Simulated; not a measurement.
# CuTe (Pmmn): phonon calculation by finite displacements in Python

A script is to give a phonon calculation by finite displacements; the system is CuTe (Pmmn).

All numbers are computed with the Python package of the program. Level of theory: DFT PBEsol, plane waves, PAW.

### Step 1. The system

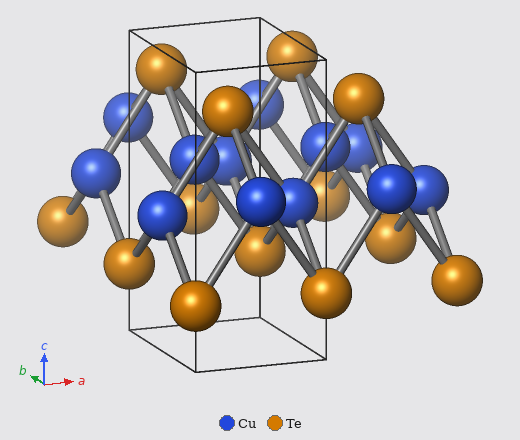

The starting structure, viewed slightly off an axis; copper blue, tellurium orange. 2×2×1 cells are drawn. Atoms on cell faces are repeated.

The script reads POSCAR:

```text
CuTe
1.0
   3.15500000    0.00000000    0.00000000
   0.00000000    4.09200000    0.00000000
   0.00000000    0.00000000    6.95600000
Cu Te
2 2
Direct
   0.00000000    0.50000000    0.45270000
   0.50000000    0.00000000    0.54730000
   0.00000000    0.00000000    0.22130000
   0.50000000    0.50000000    0.77870000
```

### Step 2. Script

Contents of run_phonons.py:

```python
from pathlib import Path
import warnings

import dft as az
from ase.io import read
import numpy as np


def main() -> None:
    warnings.simplefilter('ignore', az.DeckWarning)

    atoms = read('POSCAR', format='vasp')
    cute = az.Crystal.from_ase(atoms)

    calc = (
        cute.calculation()
        .occupations('cold', width=0.1)
        .functional('pbesol')
        .kpoints(10, 8, 5)
        .phonons('fd', supercell=1)
    )
    result = calc.run(threads=1, backend='cpu', runs_dir='runs')
    folder = Path(result.output_folder) / 'results'
    ph = result.phonons

    for mode, w in enumerate(ph.gamma_omega_inv_cm, start=1):
        print(f'Gamma mode {mode:2d}: {w:8.1f} 1/cm  {w / 33.35641:7.3f} THz')
    print(f'{ph.n_members} displaced supercells, sum-rule residual {ph.asr_residual_pre_ev_ang2:.1e} eV/A^2')
    optical = np.sort(ph.gamma_omega_inv_cm)
    print('imaginary modes at Gamma:', int((optical < -10).sum()), '- highest mode', round(float(optical[-1]), 1), '1/cm')


if __name__ == '__main__':
    main()
```

### Step 3. The calls as engine input

The engine receives this input:

```yaml
crystal:
  lattice:
    - [3.155, 0.0, 0.0]
    - [0.0, 4.092, 0.0]
    - [0.0, 0.0, 6.956]
  atoms:
    - { symbol: Cu, position: [0.0, 0.5, 0.4527] }
    - { symbol: Cu, position: [0.5, 0.0, 0.5473] }
    - { symbol: Te, position: [0.0, 0.0, 0.2213] }
    - { symbol: Te, position: [0.5, 0.5, 0.7787] }
kpoints:
  mp_grid:
    grid: [10, 8, 5]
hamiltonian:
  xc: pbesol
scf:
  occupations:
    method: cold
    width: 0.1
phonons:
  method: fd
  supercell: [1, 1, 1]
```

### Step 4. The run

The run is started by

```sh
$ python run_phonons.py
```

The program printed:

```text
Gamma mode  1:      0.0 1/cm    0.000 THz
Gamma mode  2:      0.0 1/cm    0.000 THz
Gamma mode  3:      0.0 1/cm    0.000 THz
Gamma mode  4:     59.1 1/cm    1.772 THz
Gamma mode  5:     66.1 1/cm    1.981 THz
Gamma mode  6:     73.7 1/cm    2.210 THz
Gamma mode  7:     84.2 1/cm    2.525 THz
Gamma mode  8:    115.2 1/cm    3.453 THz
Gamma mode  9:    136.5 1/cm    4.091 THz
Gamma mode 10:    145.3 1/cm    4.355 THz
Gamma mode 11:    165.2 1/cm    4.953 THz
Gamma mode 12:    188.2 1/cm    5.642 THz
6 displaced supercells, sum-rule residual 4.3e-04 eV/A^2
imaginary modes at Gamma: 0 - highest mode 188.2 1/cm
```

Wall time 4 min (1 thread of Arm Neoverse V2, shared host); peak memory 0.82 GiB.

### Step 5. The run's own record

The report of the run holds:

```csv
item,value
SCF cycles in all,53
k-points solved,90
plane waves,1773
bands,42
valence electrons,70
free energy (eV),-26980.69095
Fermi level (eV),10.894
"lowest empty less highest filled level on the mesh, by band count (eV)",-4.564
```

### Step 6. Phonon frequencies

Frequencies in cm⁻¹ (negative: imaginary):

| q | frequencies |
| --- | --- |
| 0.000 0.000 0.000 | 0 0 0 59 66 74 84 115 136 145 165 188 |

### Step 7. Summary of results

| quantity | value |
| --- | --- |
| free energy | -26980.6910 eV (-6745.1727 eV/atom) |
| gap on the mesh | none |
| largest force | 0.354 eV/Å |
| highest frequency | 188 cm⁻¹ |
| imaginary modes at these points | none |

What this shows: No mode at these points is imaginary. Only Γ is listed, so instabilities elsewhere in the zone are not shown. The highest lies at 188 cm⁻¹ (5.6 THz). Filled and empty levels meet on the mesh: no gap at this level. Forces reach 0.35 eV/Å, so the atoms aren't at rest. The cell isn't relaxed first, so the values belong to this volume. The structure is taken as given and the supercell is small; imaginary modes can come from an unrelaxed or unstable start. Phonons of metals also depend on mesh and smearing.
